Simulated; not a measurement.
# SiGeH4 (singlet): correlated methods under varied settings at distance Ge2–H6 = 1.374 Å

What do other methods, bases and active spaces give for SiGeH4 (singlet) at this geometry, and how long do they take?

Method: the settings change from run to run; program: unnamed code, Gaussian basis.

### 1 What is computed

The geometry derives from a PBE0/def2-TZVP stationary point (not a proven minimum). One bond is set to the value named and the two fragments are kept rigid. No spin-orbit coupling is included. The filled d shell of Ge may be among the frozen orbitals whatever the setting's name suggests; the logs give the count.

6 atoms, charge 0, spin multiplicity 1.

Atoms are counted from 1 here; the program's logs count them from 0.

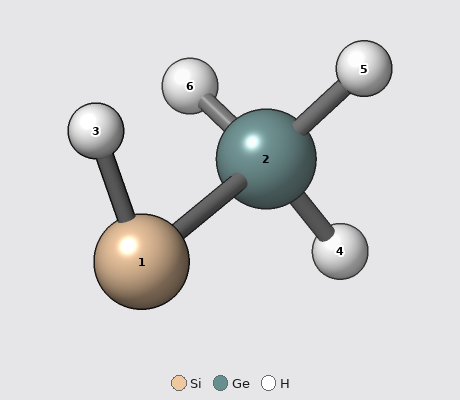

The structure; silicon light orange, germanium teal, hydrogen white; atoms are numbered from 1 in the order of the file.

### 2 CCSD/cc-pVDZ

Contents of in.yaml:

```yaml
crystal:
  periodic: [false, false, false]
  atoms:
    - {symbol: Si, position_ang: [-0.001941, -0.092220, 1.768542]}
    - {symbol: Ge, position_ang: [-0.001422, 0.014077, -0.658697]}
    - {symbol: H, position_ang: [0.000746, 1.433498, 1.803560]}
    - {symbol: H, position_ang: [-0.032773, -1.360196, -1.354511]}
    - {symbol: H, position_ang: [1.268566, 0.748690, -1.143216]}
    - {symbol: H, position_ang: [-1.079991, 0.733191, -1.114152]}
basis:
  gaussian: {orbitals: cc-pVDZ}
magnetization: {spin_polarized: false}
hamiltonian: {xc: {name: PBE0}}
correlation: {method: ccsd, electrons: outside_noble_gas}
scf: {lower_state_search: off}
```

Launch:

```console
dft run in.yaml --threads 1 --pin off --events-out ev --progress --plain --max-ram 2393MiB
```

The program printed:

```text
Functional definition: PBE0
  name "PBE0"
  cite "Adamo & Barone, J. Chem. Phys. 110, 6158 (1999) doi:10.1063/1.478522"
  cite "Perdew, Burke & Ernzerhof, Phys. Rev. Lett. 77, 3865 (1996) doi:10.1103/PhysRevLett.77.3865"
  parent pbe
  parameter a = 0.25
  parameter kappa = 0.804
  parameter beta = 0.06672455060314922
  exchange = (1 - a)*pbe_x(kappa = kappa, mu = beta*pi^2/3) + a*exact_x
  correlation = pbe_c(beta = beta)
these checks for a lower state are left out or cut short: stability, starts, cluster_reference, orbital_swaps, neighbouring_geometries, increment
683 factors; integrals over basis functions are off by at most 1.3e-3 eV
mean field evaluation 1: about -64446.6673 eV, gradient 9.6e0 eV
mean field evaluation 2: about -64446.7050 eV, gradient 9.5e0 eV
mean field evaluation 4: about -64447.1069 eV, gradient 1.6e0 eV
mean field evaluation 8: about -64447.1160 eV, gradient 6.1e-2 eV
mean field evaluation 16: about -64447.1160 eV, gradient 3.5e-6 eV
mean field -64447.11598010 eV, -2368.3878284447 hartree, gradient 3.5e-6 eV, S^2 0.000000; 0 other end points of the search recorded, 0 dependent functions left out
19 core orbitals not correlated: weight in the atoms' cores, before any rotation towards them, 0.998 or more for the frozen orbitals, at most 0.001 for the correlated occupied ones
reference -64395.56056653 eV, -2366.4932019412 hartree; 6, 6 occupied and 40, 40 virtual orbitals, 683 factors
second order -5.18708165 eV of doubles, -0.21086157 eV of singles
cycle   1  -6.17750136 eV  change   -7.8e-1 eV  update   7.2e-2
cycle   2  -6.46930859 eV  change   -2.9e-1 eV  update   2.8e-2
cycle   3  -6.50461475 eV  change   -3.5e-2 eV  update   1.0e-2
cycle   4  -6.50542900 eV  change   -8.1e-4 eV  update   5.0e-3
cycle   5  -6.50543452 eV  change   -5.5e-6 eV  update   1.7e-3
cycle   6  -6.50537756 eV  change    5.7e-5 eV  update   6.8e-4
cycle   7  -6.50547262 eV  change   -9.5e-5 eV  update   2.4e-4
cycle   8  -6.50552672 eV  change   -5.4e-5 eV  update   8.1e-5
cycle   9  -6.50550723 eV  change    1.9e-5 eV  update   3.0e-5
cycle  10  -6.50550119 eV  change    6.0e-6 eV  update   1.0e-5
Total energy: -64402.06606772 eV, -2366.7322747003 hartree
Checks for a lower state left out: stability, starts, cluster_reference, orbital_swaps, neighbouring_geometries, increment
```

Run time: 1.9 s. Hardware: 1 thread of Arm Neoverse V1, shared host.

From the report: correlation -6.5055 eV; T1 0.016; largest double amplitude 0.08. The orbitals are Kohn-Sham ones, so correlation energy and T1 don't compare with those on Hartree-Fock orbitals.

### 3 HF/cc-pVDZ

Edit in.yaml of step 2 so:

```diff
@@ -12,4 +12,3 @@
 magnetization: {spin_polarized: false}
-hamiltonian: {xc: {name: PBE0}}
-correlation: {method: ccsd, electrons: outside_noble_gas}
-scf: {lower_state_search: off}
+hamiltonian: {xc: hf}
+output: {forces: true, orbitals: {seedname: orbitals}}
```

Launched as before.

The program printed:

```text
Functional definition: HF
  name "HF"
  cite "Fock, Z. Phys. 61, 126 (1930) doi:10.1007/BF01340294"
  parent pbe
  exchange = exact_x
  correlation = 0
683 factors; integrals over basis functions are off by at most 1.3e-3 eV
mean field evaluation 1: about -64395.2169 eV, gradient 1.1e1 eV
mean field evaluation 2: about -64395.2234 eV, gradient 1.1e1 eV
mean field evaluation 4: about -64396.0113 eV, gradient 7.8e-1 eV
mean field evaluation 8: about -64396.0173 eV, gradient 2.1e-5 eV
mean field -64396.01729447 eV, -2366.5099863837 hartree, gradient 4.4e-5 eV, S^2 0.000000; 0 other end points of the search recorded, 0 dependent functions left out
the calculation of the forces begins
reference -64396.01729447 eV, -2366.5099863837 hartree; 25, 25 occupied and 40, 40 virtual orbitals, 683 factors
Total energy: -64396.01729447 eV, -2366.5099863837 hartree
Atom 0 at    -0.001941    -0.092220     1.768542 Å, force     0.033342     0.084161     0.309100 eV/Å
Atom 1 at    -0.001422     0.014077    -0.658697 Å, force     3.244304    -2.163378     0.831861 eV/Å
Atom 2 at     0.000746     1.433498     1.803560 Å, force    -0.002350    -0.043330     0.113103 eV/Å
Atom 3 at    -0.032773    -1.360196    -1.354511 Å, force     0.053379    -0.055126     0.038810 eV/Å
Atom 4 at     1.268566     0.748690    -1.143216 Å, force     0.058087    -0.053589     0.067723 eV/Å
Atom 5 at    -1.079991     0.733191    -1.114152 Å, force    -3.386762     2.231261    -1.360598 eV/Å
Dipole moment:    -0.049819     0.063455     0.035317 e Å
```

Run time: 1.3 s. Hardware: 1 thread of Arm Neoverse V1, shared host.

### 4 MP2 on RHF/STO-3G

Edit in.yaml of step 3 so:

```diff
@@ -10,5 +10,5 @@
 basis:
-  gaussian: {orbitals: cc-pVDZ}
+  gaussian: {orbitals: STO-3G}
 magnetization: {spin_polarized: false}
-hamiltonian: {xc: hf}
-output: {forces: true, orbitals: {seedname: orbitals}}
+correlation: {method: mp2, electrons: outside_noble_gas}
+output: {forces: true}
```

Launched as before.

The program printed:

```text
Functional definition: HF
  name "HF"
  cite "Fock, Z. Phys. 61, 126 (1930) doi:10.1007/BF01340294"
  parent pbe
  exchange = exact_x
  correlation = 0
330 factors; integrals over basis functions are off by at most 2.8e-5 eV
mean field evaluation 1: about -63663.9455 eV, gradient 8.5e0 eV
mean field evaluation 2: about -63663.9541 eV, gradient 8.5e0 eV
mean field evaluation 4: about -63664.3716 eV, gradient 4.8e-1 eV
mean field evaluation 8: about -63664.3730 eV, gradient 1.5e-6 eV
mean field -63664.37299849 eV, -2339.6225544324 hartree, gradient 3.3e-6 eV, S^2 0.000000; 0 other end points of the search recorded, 0 dependent functions left out; unrestricted orbitals would lower it
19 core orbitals not correlated, not the lowest: weight in the atoms' cores, before any rotation towards them, 0.851 or more for the frozen orbitals, at most 0.113 for the correlated occupied ones
reference -63664.37299849 eV, -2339.6225544324 hartree; 6, 6 occupied and 6, 6 virtual orbitals, 330 factors
second order -1.71957987 eV of doubles, -0.00000000 eV of singles
the calculation of the forces begins
Total energy: -63666.09257835 eV, -2339.6857478270 hartree
Atom 0 at    -0.001941    -0.092220     1.768542 Å, force     0.012884     1.015854    -0.584712 eV/Å
Atom 1 at    -0.001422     0.014077    -0.658697 Å, force     2.377832    -1.342176    -0.155345 eV/Å
Atom 2 at     0.000746     1.433498     1.803560 Å, force     0.003718    -1.005979     0.046654 eV/Å
Atom 3 at    -0.032773    -1.360196    -1.354511 Å, force     0.093393     1.554013     0.764098 eV/Å
Atom 4 at     1.268566     0.748690    -1.143216 Å, force    -1.439162    -0.904163     0.467379 eV/Å
Atom 5 at    -1.079991     0.733191    -1.114152 Å, force    -1.048665     0.682451    -0.538074 eV/Å
Dipole moment:    -0.012548    -0.024308     0.255770 e Å
```

Run time: 0.42 s. Hardware: 1 thread of Arm Neoverse V1, shared host.

### 5 MP2 on RHF/cc-pVDZ

Edit in.yaml of step 4 so:

```diff
@@ -10,5 +10,7 @@
 basis:
-  gaussian: {orbitals: STO-3G}
+  gaussian: {orbitals: cc-pVDZ}
 magnetization: {spin_polarized: false}
-correlation: {method: mp2, electrons: outside_noble_gas}
+hamiltonian: {pseudopotentials: {relativity: scalar}}
+correlation: {method: mp2, electrons: valence}
+scf: {lower_state_search: off}
 output: {forces: true}
```

Launched as before.

The program printed:

```text
Functional definition: HF
  name "HF"
  cite "Fock, Z. Phys. 61, 126 (1930) doi:10.1007/BF01340294"
  parent pbe
  exchange = exact_x
  correlation = 0
these checks for a lower state are left out or cut short: starts, cluster_reference, orbital_swaps, neighbouring_geometries, increment
683 factors; integrals over basis functions are off by at most 1.3e-3 eV
mean field evaluation 1: about -64875.7362 eV, gradient 1.1e1 eV
mean field evaluation 2: about -64875.7420 eV, gradient 1.1e1 eV
mean field evaluation 4: about -64876.5248 eV, gradient 7.9e-1 eV
mean field evaluation 8: about -64876.5307 eV, gradient 2.1e-5 eV
mean field -64876.53072930 eV, -2384.1685294099 hartree, gradient 2.7e-6 eV, S^2 0.000000; 0 other end points of the search recorded, 0 dependent functions left out; unrestricted orbitals would lower it
14 core orbitals not correlated: weight in the atoms' cores, before any rotation towards them, 1.000 or more for the frozen orbitals, at most 0.000 for the correlated occupied ones
reference -64876.53072930 eV, -2384.1685294099 hartree; 11, 11 occupied and 40, 40 virtual orbitals, 683 factors
second order -5.57923117 eV of doubles, -0.00000000 eV of singles
the calculation of the forces begins
Total energy: -64882.10996047 eV, -2384.3735623737 hartree
Relativity: scalar
Atom 0 at    -0.001941    -0.092220     1.768542 Å, force     0.033637    -0.033211     0.130820 eV/Å
Atom 1 at    -0.001422     0.014077    -0.658697 Å, force     3.082533    -2.035112     0.915854 eV/Å
Atom 2 at     0.000746     1.433498     1.803560 Å, force    -0.002466     0.021243     0.020480 eV/Å
Atom 3 at    -0.032773    -1.360196    -1.354511 Å, force     0.055555     0.125275     0.112919 eV/Å
Atom 4 at     1.268566     0.748690    -1.143216 Å, force    -0.098710    -0.122351     0.091127 eV/Å
Atom 5 at    -1.079991     0.733191    -1.114152 Å, force    -3.070550     2.044157    -1.271201 eV/Å
Dipole moment:    -0.041446     0.051935     0.069052 e Å
Checks for a lower state left out: starts, cluster_reference, orbital_swaps, neighbouring_geometries, increment
```

It took 2.2 s on 1 thread of Arm Neoverse V1, shared host.

### 6 CCSD on RHF/6-31G

Edit in.yaml of step 5 so:

```diff
@@ -10,7 +10,6 @@
 basis:
-  gaussian: {orbitals: cc-pVDZ}
+  gaussian: {orbitals: 6-31G}
 magnetization: {spin_polarized: false}
-hamiltonian: {pseudopotentials: {relativity: scalar}}
-correlation: {method: mp2, electrons: valence}
-scf: {lower_state_search: off}
+correlation: {method: ccsd, electrons: all}
+scf: {lower_state_search: light}
 output: {forces: true}
```

Same command.

The program printed:

```text
Functional definition: HF
  name "HF"
  cite "Fock, Z. Phys. 61, 126 (1930) doi:10.1007/BF01340294"
  parent pbe
  exchange = exact_x
  correlation = 0
518 factors; integrals over basis functions are off by at most 6.0e-4 eV
mean field evaluation 1: about -64385.4563 eV, gradient 9.5e0 eV
mean field evaluation 2: about -64385.4957 eV, gradient 9.6e0 eV
mean field evaluation 4: about -64386.0355 eV, gradient 1.1e0 eV
mean field evaluation 8: about -64386.0404 eV, gradient 9.7e-4 eV
mean field evaluation 16: about -64386.0403 eV, gradient 7.2e-2 eV
mean field -64386.04037767 eV, -2366.1433414537 hartree, gradient 4.9e-6 eV, S^2 0.000000; 0 other end points of the search recorded, 0 dependent functions left out; unrestricted orbitals would lower it
reference -64386.04037767 eV, -2366.1433414537 hartree; 25, 25 occupied and 25, 25 virtual orbitals, 518 factors
second order -8.41784061 eV of doubles, -0.00000000 eV of singles
cycle   1  -8.28901064 eV  change    1.3e-1 eV  update   8.1e-2
cycle   2  -8.75851953 eV  change   -4.7e-1 eV  update   3.3e-2
cycle   3  -8.76268846 eV  change   -4.2e-3 eV  update   1.4e-2
cycle   4  -8.75385197 eV  change    8.8e-3 eV  update   5.1e-3
cycle   5  -8.76094582 eV  change   -7.1e-3 eV  update   2.0e-3
cycle   6  -8.76002412 eV  change    9.2e-4 eV  update   8.9e-4
cycle   7  -8.75926340 eV  change    7.6e-4 eV  update   3.1e-4
cycle   8  -8.75961677 eV  change   -3.5e-4 eV  update   1.1e-4
cycle   9  -8.75962861 eV  change   -1.2e-5 eV  update   3.5e-5
cycle  10  -8.75958862 eV  change    4.0e-5 eV  update   1.2e-5
cycle  11  -8.75960352 eV  change   -1.5e-5 eV  update   4.4e-6
cycle  12  -8.75960103 eV  change    2.5e-6 eV  update   2.3e-6
the calculation of the forces begins
Total energy: -64394.79997870 eV, -2366.4652508540 hartree
Atom 0 at    -0.001941    -0.092220     1.768542 Å, force     0.030275    -0.675162     0.644971 eV/Å
Atom 1 at    -0.001422     0.014077    -0.658697 Å, force     3.010534    -2.138067     0.778431 eV/Å
Atom 2 at     0.000746     1.433498     1.803560 Å, force    -0.000641     0.720940     0.154840 eV/Å
Atom 3 at    -0.032773    -1.360196    -1.354511 Å, force     0.042319    -0.278714    -0.110698 eV/Å
Atom 4 at     1.268566     0.748690    -1.143216 Å, force     0.295385     0.115931    -0.063234 eV/Å
Atom 5 at    -1.079991     0.733191    -1.114152 Å, force    -3.377873     2.255072    -1.404310 eV/Å
Dipole moment:    -0.049254     0.093189     0.007989 e Å
```

Run time: 8 s. Hardware: 1 thread of Arm Neoverse V1, shared host.

From the report: correlation -8.7596 eV; T1 0.006; largest double amplitude 0.09.

### 7 BCCD(T)/cc-pVDZ

Edit in.yaml of step 6 so:

```diff
@@ -10,5 +10,6 @@
 basis:
-  gaussian: {orbitals: 6-31G}
-magnetization: {spin_polarized: false}
-correlation: {method: ccsd, electrons: all}
+  gaussian: {orbitals: cc-pVDZ}
+magnetization: {spin_polarized: true, initial_magnetization: 0}
+hamiltonian: {xc: {name: PBE}}
+correlation: {method: bccd_t, electrons: outside_noble_gas}
 scf: {lower_state_search: light}
```

The command is unchanged.

The program printed:

```text
Functional definition: PBE
  name "PBE"
  cite "Perdew, Burke & Ernzerhof, Phys. Rev. Lett. 77, 3865 (1996) doi:10.1103/PhysRevLett.77.3865"
  parent pbe
  parameter kappa = 0.804
  parameter beta = 0.06672455060314922
  exchange = pbe_x(kappa = kappa, mu = beta*pi^2/3)
  correlation = pbe_c(beta = beta)
683 factors; integrals over basis functions are off by at most 1.3e-3 eV
mean field evaluation 1: about -64443.6795 eV, gradient 1.1e1 eV
mean field evaluation 2: about -64443.6746 eV, gradient 1.1e1 eV
mean field evaluation 4: about -64444.5771 eV, gradient 3.7e0 eV
mean field evaluation 8: about -64444.6973 eV, gradient 2.9e-2 eV
mean field evaluation 16: about -64444.6973 eV, gradient 5.2e-6 eV
mean field evaluation 32: about -64444.6965 eV, gradient 3.3e-2 eV
mean field -64444.69730180 eV, -2368.2989436563 hartree, gradient 5.2e-6 eV, S^2 0.000000; 3 other end points of the search recorded, 0 dependent functions left out
19 core orbitals not correlated: weight in the atoms' cores, before any rotation towards them, 0.998 or more for the frozen orbitals, at most 0.001 for the correlated occupied ones
reference -64395.17263066 eV, -2366.4789455610 hartree; 6, 6 occupied and 40, 40 virtual orbitals, 683 factors
second order -5.28142993 eV of doubles, -0.36707442 eV of singles
cycle   1  -6.40966738 eV  change   -7.7e-1 eV  update   7.3e-2
cycle   2  -6.67286600 eV  change   -2.6e-1 eV  update   2.9e-2
cycle   3  -6.73158649 eV  change   -5.9e-2 eV  update   1.2e-2
cycle   4  -6.73288750 eV  change   -1.3e-3 eV  update   5.4e-3
cycle   5  -6.73244934 eV  change    4.4e-4 eV  update   1.9e-3
cycle   6  -6.73239529 eV  change    5.4e-5 eV  update   7.6e-4
cycle   7  -6.73240077 eV  change   -5.5e-6 eV  update   2.5e-4
cycle   8  -6.73243479 eV  change   -3.4e-5 eV  update   8.6e-5
cycle   9  -6.73243014 eV  change    4.6e-6 eV  update   3.2e-5
cycle  10  -6.73242507 eV  change    5.1e-6 eV  update   1.1e-5
cycle  11  -6.73242640 eV  change   -1.3e-6 eV  update   4.1e-6
cycle  12  -6.73242616 eV  change    2.4e-7 eV  update   1.5e-6
cycle  13  -6.73242670 eV  change   -5.4e-7 eV  update   5.1e-7
cycle  14  -6.73242675 eV  change   -5.6e-8 eV  update   2.2e-7
cycle  15  -6.73242673 eV  change    2.5e-8 eV  update   9.5e-8
cycle  16  -6.73242665 eV  change    8.4e-8 eV  update   5.4e-8
cycle  17  -6.73242663 eV  change    2.1e-8 eV  update   4.0e-8
perturbative correction -0.16293455 eV, -0.0059877344 hartree
the calculation of the forces begins
Total energy: -64402.06799184 eV, -2366.7323454105 hartree
Atom 0 at    -0.001941    -0.092220     1.768542 Å, force     0.031948    -0.154976     0.402292 eV/Å
Atom 1 at    -0.001422     0.014077    -0.658697 Å, force     3.190551    -2.148726     1.054025 eV/Å
Atom 2 at     0.000746     1.433498     1.803560 Å, force    -0.003030     0.141946     0.033623 eV/Å
Atom 3 at    -0.032773    -1.360196    -1.354511 Å, force     0.046237    -0.176235    -0.046158 eV/Å
Atom 4 at     1.268566     0.748690    -1.143216 Å, force     0.179187     0.042109    -0.016369 eV/Å
Atom 5 at    -1.079991     0.733191    -1.114152 Å, force    -3.444893     2.295882    -1.427413 eV/Å
Dipole moment:    -0.041390     0.040809     0.063301 e Å
```

Run time: 21 s. Hardware: 1 thread of Arm Neoverse V1, shared host; peak memory 0.31 GiB.

From the report: ⟨S²⟩ of the determinant 0.000 (pure singlet: 0.00); correlation -6.8954 eV; largest double amplitude 0.08.

### 8 The runs in one table

Where basis and cores are those of an earlier RCCSDT(Q)/cc-pVDZ run (-64402.4563 eV), and the state is the same kind, the miss against it is given.

| level | correlated | functions | energy (eV) | from RCCSDT(Q) (meV) | time |
| --- | --- | --- | --- | --- | --- |
| CCSD/cc-pVDZ (on PBE0 orbitals) | outside noble gas | 65 | -64402.0661 | 390.2 | 1.9 s |
| HF/cc-pVDZ |  | 65 | -64396.0173 | 6439.0 | 1.3 s |
| MP2 on RHF/STO-3G | outside noble gas | 31 | -63666.0926 |  | 0.42 s |
| MP2 on RHF/cc-pVDZ (relativity set) | valence | 65 | -64882.1100 |  | 2.2 s |
| CCSD on RHF/6-31G | all | 50 | -64394.8000 |  | 8 s |
| BCCD(T)/cc-pVDZ (on PBE orbitals) | outside noble gas | 65 | -64402.0680 | 388.3 | 21 s |

### 9 Results

```
quantity                                    value
    runs                                        6
quickest                MP2 on RHF/STO-3G, 0.42 s
 slowest  BCCD(T)/cc-pVDZ (on PBE orbitals), 21 s
```

Total energies in different bases, with other cores or another treatment of relativity can't be set against each other. BCCD(T)/cc-pVDZ (on PBE orbitals) took 50 times as long as MP2 on RHF/STO-3G; the jobs differ in more than the method. Among the correlated runs with a miss given, it spans +388 to +390 meV. Hartree-Fock, CASSCF and CASCI lack dynamic correlation by design, so their misses are mostly that. Cores frozen from Kohn-Sham orbitals shift the total energy.
